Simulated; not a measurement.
**CH2N (doublet): one geometry, many settings at distance N1–C2 = 1.978 Å**

What do other methods and options give for CH2N (doublet) at this geometry, and how long do they take?

Computed with an electronic-structure code, Gaussian basis. Level: the settings change from run to run.

22 further runs of the same task are left out: 4 for a known fault of the program, 15 that didn't finish, 3 set aside as unsound or not needed.

## (1) The system

The geometry derives from a PBE0/def2-TZVP stationary point (not a proven minimum). One bond is set to the value named and the two fragments are kept rigid.

4 atoms, charge 0, spin multiplicity 2.

Atoms are counted from 1 here; the program's logs count them from 0.

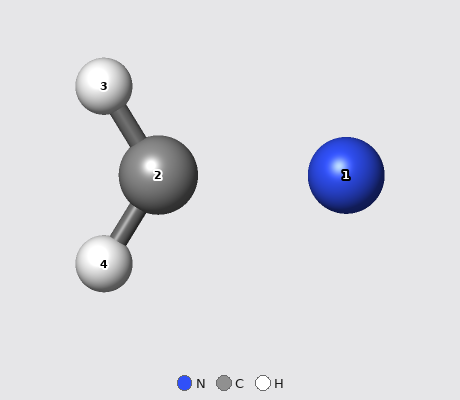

The geometry (nitrogen blue, carbon grey, hydrogen white); atoms are numbered from 1 in the order of the file.

## (2) CASSCF(11,7)/def2-SVP

Contents of in.yaml:

```yaml
crystal:
  periodic: [false, false, false]
  atoms:
    - {symbol: N, position_ang: [0.000000, 0.000000, 1.030901]}
    - {symbol: C, position_ang: [0.000000, 0.000000, -0.947099]}
    - {symbol: H, position_ang: [0.000000, -0.937350, -1.520028]}
    - {symbol: H, position_ang: [0.000000, 0.937349, -1.520028]}
basis:
  gaussian: {orbitals: def2-SVP}
magnetization: {spin_polarized: false, initial_magnetization: 1}
correlation: {active_space: {window: {electrons: 11, orbitals: 7}, states: [{multiplicity: 2, weights: [1, 1]}, {multiplicity: 4, weights: [1]}], root: 0}}
scf: {lower_state_search: light}
```

Run with:

```
> dft run in.yaml --threads 1 --pin off --events-out ev --progress --plain --max-ram 2393MiB
```

Standard output:

```text
Functional definition: HF
  name "HF"
  cite "Fock, Z. Phys. 61, 126 (1930) doi:10.1007/BF01340294"
  parent pbe
  exchange = exact_x
  correlation = 0
701 factors; integrals over basis functions are off by at most 1.7e-7 eV
mean field evaluation 1: about -2531.8931 eV, gradient 1.6e1 eV
mean field evaluation 2: about -2531.8942 eV, gradient 1.6e1 eV
mean field evaluation 4: about -2532.9491 eV, gradient 6.3e0 eV
mean field evaluation 8: about -2533.3723 eV, gradient 1.1e0 eV
mean field evaluation 16: about -2527.6932 eV, gradient 3.3e1 eV
mean field evaluation 32: about -2533.0076 eV, gradient 3.8e-4 eV
mean field evaluation 64: about -2532.9199 eV, gradient 1.1e0 eV
mean field evaluation 96: about -2529.6216 eV, gradient 5.6e0 eV
mean field -2533.37971387 eV, -93.0999872984 hartree, gradient 4.0e-6 eV, S^2 0.750000; 13 other end points of the search recorded, 0 dependent functions left out
reference -2533.37971387 eV, -93.0999872984 hartree; 8, 7 occupied and 30, 31 virtual orbitals, 701 factors
state -2536.00586346 eV, -93.1964965155 hartree
state -2533.85063740 eV, -93.1172934188 hartree
state -2535.61770990 eV, -93.1822321354 hartree
Total energy: -2536.00586346 eV, -93.1964965155 hartree
```

It took 1.3 s on 1 thread of Intel Xeon 6975P-C, shared host.

From the report: 147 determinants; active occupations (of the averaged states) 2.00, 2.00, 2.00, 2.00, 1.14, 1.06, 0.80.

## (3) MP2 on UHF/cc-pVDZ

Contents of in.yaml:

```yaml
crystal:
  periodic: [false, false, false]
  atoms:
    - {symbol: N, position_ang: [0.000000, 0.000000, 1.030901]}
    - {symbol: C, position_ang: [0.000000, 0.000000, -0.947099]}
    - {symbol: H, position_ang: [0.000000, -0.937350, -1.520028]}
    - {symbol: H, position_ang: [0.000000, 0.937349, -1.520028]}
basis:
  gaussian: {orbitals: cc-pVDZ}
magnetization: {spin_polarized: true, initial_magnetization: 1}
correlation: {method: mp2, electrons: outside_noble_gas}
output: {forces: true}
```

Launched as before.

Standard output, cut to the lines that bear on the results:

```text
Functional definition: HF
  name "HF"
  cite "Fock, Z. Phys. 61, 126 (1930) doi:10.1007/BF01340294"
  parent pbe
[...]
355 factors; integrals over basis functions are off by at most 1.3e-3 eV
[...]
mean field -2539.47887036 eV, -93.3241271653 hartree, gradient 4.8e-6 eV, S^2 2.241638; 6 other end points of the search recorded, 0 dependent functions left out
2 core orbitals not correlated: weight in the atoms' cores, before any rotation towards them, 1.000 or more for the frozen orbitals, at most 0.000 for the correlated occupied ones
reference -2539.47887036 eV, -93.3241271653 hartree; 6, 5 occupied and 30, 31 virtual orbitals, 355 factors
second order -5.11044276 eV of doubles, -0.00000000 eV of singles
[...]
Total energy: -2544.58931312 eV, -93.5119324728 hartree
Atom 0 at     0.000000     0.000000     1.030901 Å, force     0.000000    -0.000000    -4.011387 eV/Å
Atom 1 at     0.000000     0.000000    -0.947099 Å, force    -0.000000    -0.000000     2.713109 eV/Å
Atom 2 at     0.000000    -0.937350    -1.520028 Å, force    -0.000000    -0.210248     0.649139 eV/Å
Atom 3 at     0.000000     0.937349    -1.520028 Å, force     0.000000     0.210248     0.649139 eV/Å
Dipole moment:    -0.000000    -0.000000    -0.274922 e Å
```

It took 0.57 s on 1 thread of Intel Xeon 6975P-C, shared host.

From the report: ⟨S²⟩ of the determinant 2.242 (pure doublet: 0.75). The determinant is far from a pure spin state, so its energy mixes those of several spin states (harmless only where they are near-degenerate, as at dissociation).

## (4) MP2 on UHF/cc-pVDZ

in.yaml: that of step 3 with these lines changed.

```diff
@@ -11,2 +11 @@
 correlation: {method: mp2, electrons: outside_noble_gas}
-output: {forces: true}
```

Same command.

Standard output, cut to the lines that bear on the results:

```text
Functional definition: HF
  name "HF"
  cite "Fock, Z. Phys. 61, 126 (1930) doi:10.1007/BF01340294"
  parent pbe
[...]
355 factors; integrals over basis functions are off by at most 1.3e-3 eV
[...]
mean field -2539.47887036 eV, -93.3241271653 hartree, gradient 4.8e-6 eV, S^2 2.241638; 6 other end points of the search recorded, 0 dependent functions left out
2 core orbitals not correlated: weight in the atoms' cores, before any rotation towards them, 1.000 or more for the frozen orbitals, at most 0.000 for the correlated occupied ones
reference -2539.47887036 eV, -93.3241271653 hartree; 6, 5 occupied and 30, 31 virtual orbitals, 355 factors
second order -5.11044276 eV of doubles, -0.00000000 eV of singles
Total energy: -2544.58931312 eV, -93.5119324728 hartree
```

Run time: 0.51 s. Hardware: 1 thread of Intel Xeon 6975P-C, shared host.

From the report: ⟨S²⟩ of the determinant 2.242 (pure doublet: 0.75). The determinant is far from a pure spin state, so its energy mixes those of several spin states (harmless only where they are near-degenerate, as at dissociation).

## (5) MP2 on ROHF/STO-3G

in.yaml: that of step 4 with these lines changed.

```diff
@@ -8,4 +8,6 @@
 basis:
-  gaussian: {orbitals: cc-pVDZ}
-magnetization: {spin_polarized: true, initial_magnetization: 1}
+  gaussian: {orbitals: STO-3G}
+magnetization: {spin_polarized: false, initial_magnetization: 1}
 correlation: {method: mp2, electrons: outside_noble_gas}
+scf: {lower_state_search: full}
+output: {forces: true}
```

Same command.

Standard output, cut to the lines that bear on the results:

```text
Functional definition: HF
  name "HF"
  cite "Fock, Z. Phys. 61, 126 (1930) doi:10.1007/BF01340294"
  parent pbe
[...]
154 factors; integrals over basis functions are off by at most 3.2e-5 eV
[...]
mean field -2503.02601534 eV, -91.9845094517 hartree, gradient 2.9e-6 eV, S^2 0.750000; 17 other end points of the search recorded, 0 dependent functions left out
unrestricted determinant -2508.12285529 eV, -92.1718148653 hartree, S^2 2.3375
2 core orbitals not correlated: weight in the atoms' cores, before any rotation towards them, 1.000 or more for the frozen orbitals, at most 0.000 for the correlated occupied ones
reference -2503.02601534 eV, -91.9845094517 hartree; 6, 5 occupied and 4, 5 virtual orbitals, 154 factors
second order -2.25822363 eV of doubles, -0.06178554 eV of singles
[...]
WARN: the method's energy lies above the unrestricted determinant's, so it is not that of the lowest state
Total energy: -2505.34602450 eV, -92.0697682158 hartree
Atom 0 at     0.000000     0.000000     1.030901 Å, force     0.000000    -0.000000    -6.847099 eV/Å
Atom 1 at     0.000000     0.000000    -0.947099 Å, force    -0.000000    -0.000000     6.262312 eV/Å
Atom 2 at     0.000000    -0.937350    -1.520028 Å, force    -0.000000    -0.309632     0.292393 eV/Å
Atom 3 at     0.000000     0.937349    -1.520028 Å, force     0.000000     0.309632     0.292393 eV/Å
Dipole moment:    -0.000000    -0.000000    -0.147796 e Å
```

Run time: 0.24 s. Hardware: 1 thread of Intel Xeon 6975P-C, shared host.

The report marks this result as in doubt.

## (6) MRCISD+Q(5,7)/STO-3G

in.yaml: that of step 5 with these lines changed.

```diff
@@ -10,4 +10,3 @@
 magnetization: {spin_polarized: false, initial_magnetization: 1}
-correlation: {method: mp2, electrons: outside_noble_gas}
-scf: {lower_state_search: full}
-output: {forces: true}
+correlation: {method: fic_mrcisd_q, electrons: outside_noble_gas, active_space: {window: {electrons: 5, orbitals: 7}, states: [{multiplicity: 2, weights: [1, 1]}, {multiplicity: 4, weights: [1]}]}}
+accuracy: high
```

The command is unchanged.

Standard output:

```text
Functional definition: HF
  name "HF"
  cite "Fock, Z. Phys. 61, 126 (1930) doi:10.1007/BF01340294"
  parent pbe
  exchange = exact_x
  correlation = 0
186 factors; integrals over basis functions are off by at most 1.5e-8 eV
mean field evaluation 1: about -2496.5582 eV, gradient 3.7e1 eV
mean field evaluation 2: about -2496.5692 eV, gradient 3.7e1 eV
mean field evaluation 4: about -2499.9042 eV, gradient 2.6e1 eV
mean field evaluation 8: about -2502.8706 eV, gradient 1.6e-1 eV
mean field evaluation 16: about -2502.8535 eV, gradient 7.8e-8 eV
mean field evaluation 32: about -2503.0260 eV, gradient 7.3e-2 eV
mean field evaluation 64: about -2502.8653 eV, gradient 1.0e-2 eV
mean field evaluation 96: about -2502.9749 eV, gradient 2.2e-1 eV
mean field evaluation 128: about -2502.9654 eV, gradient 7.7e-1 eV
mean field evaluation 160: about -2502.4092 eV, gradient 3.7e0 eV
mean field -2503.02608972 eV, -91.9845121854 hartree, gradient 1.2e-8 eV, S^2 0.750000; 12 other end points of the search recorded, 0 dependent functions left out
reference -2503.02608972 eV, -91.9845121854 hartree; 8, 7 occupied and 4, 5 virtual orbitals, 186 factors
state -2508.92014658 eV, -92.2011147798 hartree
state -2506.01704129 eV, -92.0944276279 hartree
contracted CI cycle   1: correlation 0.00000000 eV, 0.0000000000 hartree, residual 7.54e0 eV
contracted CI cycle   2: correlation -1.19723166 eV, -0.0439974520 hartree, residual 1.77e0 eV
contracted CI cycle   3: correlation -1.26421992 eV, -0.0464592250 hartree, residual 3.78e-1 eV
contracted CI cycle   4: correlation -1.26709476 eV, -0.0465648735 hartree, residual 6.99e-2 eV
contracted CI cycle   5: correlation -1.26718761 eV, -0.0465682857 hartree, residual 1.95e-2 eV
contracted CI cycle   6: correlation -1.26719467 eV, -0.0465685452 hartree, residual 5.14e-3 eV
contracted CI cycle   7: correlation -1.26719520 eV, -0.0465685645 hartree, residual 1.16e-3 eV
contracted CI cycle   8: correlation -1.26719522 eV, -0.0465685655 hartree, residual 3.25e-4 eV
contracted CI cycle   9: correlation -1.26719522 eV, -0.0465685656 hartree, residual 9.59e-5 eV
contracted CI cycle  10: correlation -1.26719523 eV, -0.0465685656 hartree, residual 2.63e-5 eV
state -2508.92014658 eV, -92.2011147798 hartree; corrected -2510.22695044 eV, -92.2491389356 hartree
contracted CI cycle   1: correlation 0.00000000 eV, 0.0000000000 hartree, residual 7.54e0 eV
contracted CI cycle   2: correlation -1.19415888 eV, -0.0438845294 hartree, residual 1.78e0 eV
contracted CI cycle   3: correlation -1.26340557 eV, -0.0464292984 hartree, residual 3.73e-1 eV
contracted CI cycle   4: correlation -1.26624147 eV, -0.0465335156 hartree, residual 6.55e-2 eV
contracted CI cycle   5: correlation -1.26632914 eV, -0.0465367374 hartree, residual 1.80e-2 eV
contracted CI cycle   6: correlation -1.26633555 eV, -0.0465369730 hartree, residual 5.14e-3 eV
contracted CI cycle   7: correlation -1.26633612 eV, -0.0465369940 hartree, residual 1.13e-3 eV
contracted CI cycle   8: correlation -1.26633615 eV, -0.0465369952 hartree, residual 3.41e-4 eV
contracted CI cycle   9: correlation -1.26633615 eV, -0.0465369953 hartree, residual 1.09e-4 eV
contracted CI cycle  10: correlation -1.26633615 eV, -0.0465369953 hartree, residual 2.69e-5 eV
contracted CI cycle  11: correlation -1.26633615 eV, -0.0465369953 hartree, residual 6.85e-6 eV
state -2506.01704129 eV, -92.0944276279 hartree; corrected -2507.32318706 eV, -92.1424275999 hartree
state -2508.30504909 eV, -92.1785103639 hartree
contracted CI cycle   1: correlation 0.00000000 eV, 0.0000000000 hartree, residual 7.52e0 eV
contracted CI cycle   2: correlation -1.21015319 eV, -0.0444723096 hartree, residual 1.73e0 eV
contracted CI cycle   3: correlation -1.27523338 eV, -0.0468639622 hartree, residual 3.67e-1 eV
contracted CI cycle   4: correlation -1.27804996 eV, -0.0469674698 hartree, residual 6.45e-2 eV
contracted CI cycle   5: correlation -1.27813598 eV, -0.0469706310 hartree, residual 1.76e-2 eV
contracted CI cycle   6: correlation -1.27814183 eV, -0.0469708461 hartree, residual 5.26e-3 eV
contracted CI cycle   7: correlation -1.27814239 eV, -0.0469708666 hartree, residual 1.08e-3 eV
contracted CI cycle   8: correlation -1.27814242 eV, -0.0469708676 hartree, residual 2.88e-4 eV
contracted CI cycle   9: correlation -1.27814242 eV, -0.0469708677 hartree, residual 9.38e-5 eV
contracted CI cycle  10: correlation -1.27814242 eV, -0.0469708677 hartree, residual 2.59e-5 eV
contracted CI cycle  11: correlation -1.27814242 eV, -0.0469708677 hartree, residual 7.44e-6 eV
state -2508.30504909 eV, -92.1785103639 hartree; corrected -2509.62464063 eV, -92.2270044585 hartree
Total energy: -2509.05825938 eV, -92.2061903313 hartree
```

It took 2 s on 1 thread of Intel Xeon 6975P-C, shared host.

From the report: 186 determinants; active occupations (of the averaged states) 1.78, 1.15, 1.02, 0.83, 0.22, 0.00, 0.00.

## (7) CISD/aug-cc-pVDZ

Contents of in.yaml:

```yaml
crystal:
  periodic: [false, false, false]
  atoms:
    - {symbol: N, position_ang: [0.000000, 0.000000, 1.030901]}
    - {symbol: C, position_ang: [0.000000, 0.000000, -0.947099]}
    - {symbol: H, position_ang: [0.000000, -0.937350, -1.520028]}
    - {symbol: H, position_ang: [0.000000, 0.937349, -1.520028]}
basis:
  gaussian: {orbitals: aug-cc-pVDZ}
magnetization: {spin_polarized: false, initial_magnetization: 1}
correlation: {active_space: {ras: {orbitals: [5, 1, 56], electrons: 11, max_holes: 2, max_particles: 2}, fixed_orbitals: true}}
output: {forces: true}
```

The command is unchanged.

Standard output, cut to the lines that bear on the results:

```text
Functional definition: HF
  name "HF"
  cite "Fock, Z. Phys. 61, 126 (1930) doi:10.1007/BF01340294"
  parent pbe
[...]
636 factors; integrals over basis functions are off by at most 8.5e-4 eV
[...]
mean field -2536.12164352 eV, -93.2007513545 hartree, gradient 1.1e-6 eV, S^2 0.750000; 10 other end points of the search recorded, 0 dependent functions left out
reference -2536.12164352 eV, -93.2007513545 hartree; 8, 7 occupied and 56, 57 virtual orbitals, 636 factors
state -2544.21235277 eV, -93.4980794353 hartree
[...]
Total energy: -2544.21235277 eV, -93.4980794353 hartree
Atom 0 at     0.000000     0.000000     1.030901 Å, force     0.000000    -0.000000    -9.085570 eV/Å
Atom 1 at     0.000000     0.000000    -0.947099 Å, force     0.000000    -0.000000     7.927725 eV/Å
Atom 2 at     0.000000    -0.937350    -1.520028 Å, force     0.000000    -0.074137     0.578922 eV/Å
Atom 3 at     0.000000     0.937349    -1.520028 Å, force    -0.000000     0.074137     0.578922 eV/Å
Dipole moment:     0.000000     0.000000    -0.613458 e Å
```

Wall time 25 s (1 thread of Intel Xeon 6975P-C, shared host); peak memory 0.6 GiB.

From the report: 54,563 determinants.

## (8) All runs side by side

 † marks a result that the program doubts.

| level | correlated | functions | energy (eV) | time |
| --- | --- | --- | --- | --- |
| CASSCF(11,7)/def2-SVP (lowest root of an average) |  | 38 | -2536.0059 | 1.3 s |
| MP2 on UHF/cc-pVDZ | outside noble gas | 38 | -2544.5893 | 0.57 s |
| MP2 on UHF/cc-pVDZ | outside noble gas | 38 | -2544.5893 | 0.51 s |
| MP2 on ROHF/STO-3G † | outside noble gas | 12 | -2505.3460 | 0.24 s |
| MRCISD+Q(5,7)/STO-3G (mean of several states) | outside noble gas | 12 | -2509.0583 | 2 s |
| CISD/aug-cc-pVDZ | valence | 64 | -2544.2124 | 25 s |

## (9) What came out

| quantity | value |
| --- | --- |
| runs | 6 |
| quickest | MP2 on ROHF/STO-3G †, 0.24 s |
| slowest | CISD/aug-cc-pVDZ, 25 s |

**Reading.** Total energies in different bases, with other cores or another treatment of relativity can't be set against each other. CISD/aug-cc-pVDZ took 104 times as long as MP2 on ROHF/STO-3G †; the jobs differ in more than the method.
